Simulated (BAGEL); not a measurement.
**C3H5N (propanenitrile) at HF/3-21G (density fitting with cc-pvqz-jkfit)**

Aim: the energy change on altering one bond length of C3H5N (propanenitrile) at HF/3-21G (density fitting with cc-pvqz-jkfit), from 2 runs. 

The calculation is run with BAGEL 1.2.2.

**Experimental background.**

NIST CCCBDB quotes, for the gas: dipole moment 4.02 D.

The runs below are set against these values where they give the same quantity.

### Step 1. The molecule

C3H5N has 9 atoms, charge 0, and is taken as a singlet. As SMILES, `CCC#N`. The shape is that of a PBE0-D4/def2-TZVP optimisation.

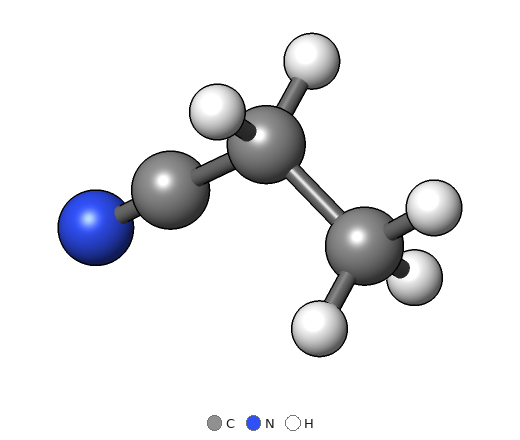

The structure, seen from a chosen angle (carbon grey, nitrogen blue, hydrogen white).

### Step 2. The energy at HF/3-21G (density fitting with cc-pvqz-jkfit)

input.json

```json
{ "bagel" : [

{
  "title" : "molecule",
  "basis" : "3-21g",
  "df_basis" : "cc-pvqz-jkfit",
  "angstrom" : true,
  "geometry" : [
    { "atom" : "C", "xyz" : [      -0.406530,       0.827960,      -0.438170 ] },
    { "atom" : "C", "xyz" : [      -0.117130,      -0.318420,       0.526230 ] },
    { "atom" : "C", "xyz" : [       0.980750,      -1.159530,       0.075140 ] },
    { "atom" : "N", "xyz" : [       1.850440,      -1.812720,      -0.296990 ] },
    { "atom" : "H", "xyz" : [      -0.677880,       0.448780,      -1.424000 ] },
    { "atom" : "H", "xyz" : [      -1.233850,       1.430130,      -0.060230 ] },
    { "atom" : "H", "xyz" : [       0.466080,       1.472300,      -0.550620 ] },
    { "atom" : "H", "xyz" : [      -0.999220,      -0.953050,       0.650040 ] },
    { "atom" : "H", "xyz" : [       0.137320,       0.064530,       1.518590 ] }
  ]
},

{
  "title" : "hf"
},

{
  "title" : "print",
  "file" : "orbitals.molden",
  "orbitals" : true
}

]}
```

On the command line:

```bash
BAGEL_NUM_THREADS=1 BAGEL input.json > input.out
```

The log of the run:

```text
* using 1 threads per process

  ===============================================================
  ===============================================================

  *** Geometry ***

  { "atom" : "C", "xyz" : [     -0.768230,      1.564618,     -0.828021 ] },
  { "atom" : "C", "xyz" : [     -0.221344,     -0.601727,      0.994431 ] },
  { "atom" : "C", "xyz" : [      1.853349,     -2.191194,      0.141994 ] },
  { "atom" : "N", "xyz" : [      3.496825,     -3.425544,     -0.561230 ] },
  { "atom" : "H", "xyz" : [     -1.281008,      0.848071,     -2.690970 ] },
  { "atom" : "H", "xyz" : [     -2.331639,      2.702554,     -0.113818 ] },
  { "atom" : "H", "xyz" : [      0.880764,      2.782244,     -1.040521 ] },
  { "atom" : "H", "xyz" : [     -1.888252,     -1.801003,      1.228398 ] },
  { "atom" : "H", "xyz" : [      0.259497,      0.121944,      2.869719 ] },

  Number of auxiliary basis functions:      679

  Since a DF basis is specified, we compute 2- and 3-index integrals:
    o Being stored without compression. Storage requirement is 0.011 GB

  Number of basis functions:       46
  Number of electrons      :       30

    * METHOD: MOLECULE                             0.32

  *** RHF ***

  === Nuclear Repulsion ===
   103.3563791315

      * DIIS with orbital gradients will be used.

  === RHF iteration (3-21g) ===
      0       -169.86850352          0.02786569           0.03
      1       -169.93125861          0.02371058           0.03
      2       -170.00811734          0.00280125           0.03
      3       -170.01026843          0.00080433           0.03
      4       -170.01044441          0.00019446           0.03
      5       -170.01046012          0.00005299           0.03
      6       -170.01046097          0.00001368           0.03
      7       -170.01046103          0.00000283           0.03
      8       -170.01046103          0.00000135           0.03
      9       -170.01046103          0.00000069           0.03
     10       -170.01046103          0.00000033           0.03
     11       -170.01046103          0.00000014           0.03
     12       -170.01046103          0.00000003           0.03
     13       -170.01046103          0.00000001           0.03
    * SCF iteration converged.

    * Permanent dipole moment:
           (    1.172688,    -0.946106,    -0.425684) a.u.

    * METHOD: HF                                   0.51

    * METHOD: PRINT                                0.00

  ===============================================================
```

Run time: 1 s. Hardware: 1 thread of Arm Neoverse V2, shared host.

### Step 3. The distorted shape

calc.json

```json
{ "bagel": [

{
  "title": "molecule",
  "basis": "3-21g",
  "df_basis": "cc-pvqz-jkfit",
  "angstrom": "true",
  "geometry": [
    { "atom": "C", "xyz": [      -0.449931,       0.999881,      -0.582800 ] },
    { "atom": "C", "xyz": [      -0.117130,      -0.318420,       0.526230 ] },
    { "atom": "C", "xyz": [       0.980750,      -1.159530,       0.075140 ] },
    { "atom": "N", "xyz": [       1.850440,      -1.812720,      -0.296990 ] },
    { "atom": "H", "xyz": [      -0.721281,       0.620701,      -1.568630 ] },
    { "atom": "H", "xyz": [      -1.277251,       1.602051,      -0.204860 ] },
    { "atom": "H", "xyz": [       0.422679,       1.644221,      -0.695250 ] },
    { "atom": "H", "xyz": [      -0.999220,      -0.953050,       0.650040 ] },
    { "atom": "H", "xyz": [       0.137320,       0.064530,       1.518590 ] }
  ]
},

{ "title": "hf" },

{ "title": "print", "file": "orbitals.molden", "orbitals": "true" }

]}
```

On the command line:

```bash
BAGEL_NUM_THREADS=1 BAGEL calc.json > calc.out
```

The log of the run:

```text
* using 1 threads per process

  ===============================================================
  ===============================================================

  *** Geometry ***

  { "atom" : "C", "xyz" : [     -0.850246,      1.889501,     -1.101332 ] },
  { "atom" : "C", "xyz" : [     -0.221344,     -0.601727,      0.994431 ] },
  { "atom" : "C", "xyz" : [      1.853349,     -2.191194,      0.141994 ] },
  { "atom" : "N", "xyz" : [      3.496825,     -3.425544,     -0.561230 ] },
  { "atom" : "H", "xyz" : [     -1.363024,      1.172955,     -2.964281 ] },
  { "atom" : "H", "xyz" : [     -2.413655,      3.027438,     -0.387129 ] },
  { "atom" : "H", "xyz" : [      0.798748,      3.107127,     -1.313832 ] },
  { "atom" : "H", "xyz" : [     -1.888252,     -1.801003,      1.228398 ] },
  { "atom" : "H", "xyz" : [      0.259497,      0.121944,      2.869719 ] },

  Number of auxiliary basis functions:      679

  Since a DF basis is specified, we compute 2- and 3-index integrals:
    o Being stored without compression. Storage requirement is 0.011 GB

  Number of basis functions:       46
  Number of electrons      :       30

    * METHOD: MOLECULE                             0.32

  *** RHF ***

  === Nuclear Repulsion ===
    99.8222069330

      * DIIS with orbital gradients will be used.

  === RHF iteration (3-21g) ===
      0       -169.85112082          0.02779608           0.03
      1       -169.91057582          0.02424693           0.03
      2       -169.99135608          0.00265792           0.03
      3       -169.99337542          0.00069582           0.03
      4       -169.99352166          0.00017838           0.03
      5       -169.99353508          0.00005010           0.03
      6       -169.99353574          0.00001503           0.03
      7       -169.99353581          0.00000342           0.03
      8       -169.99353581          0.00000151           0.03
      9       -169.99353581          0.00000100           0.03
     10       -169.99353581          0.00000053           0.03
     11       -169.99353581          0.00000022           0.03
     12       -169.99353581          0.00000005           0.03
     13       -169.99353581          0.00000002           0.03
     14       -169.99353581          0.00000001           0.03
    * SCF iteration converged.

    * Permanent dipole moment:
           (    1.192932,    -1.011231,    -0.375869) a.u.

    * METHOD: HF                                   0.54

    * METHOD: PRINT                                0.00

  ===============================================================
```

Run time: 1 s. Hardware: 1 thread of Arm Neoverse V2, shared host.

### Step 4. Summary of results

At HF/3-21G (density fitting with cc-pvqz-jkfit):

| quantity | value |
| --- | --- |
| first shape: total energy | -170.01046 Eh |
| first shape: dipole moment | 3.98 D |
| first shape: HOMO energy | -12.34 eV |
| first shape: LUMO energy | 5.68 eV |
| first shape: HOMO–LUMO gap | 18.02 eV |
| distorted shape: total energy | -169.99354 Eh |
| distorted shape: dipole moment | 4.09 D |
| distorted shape: HOMO energy | -11.97 eV |
| distorted shape: LUMO energy | 5.31 eV |
| distorted shape: HOMO–LUMO gap | 17.28 eV |
| energy change with the C1–C2 bond stretched from 1.526 to 1.755 Å | 0.461 eV |

In words: With the C1–C2 bond stretched from 1.526 to 1.755 Å the energy rises by 0.46 eV (44.4 kJ/mol). The first shape isn't relaxed at this level, so the change isn't measured from a minimum. Experiment gives 4.02 D for the dipole moment (NIST CCCBDB), so the computed value is 0.04 D (1.0 %) too low.
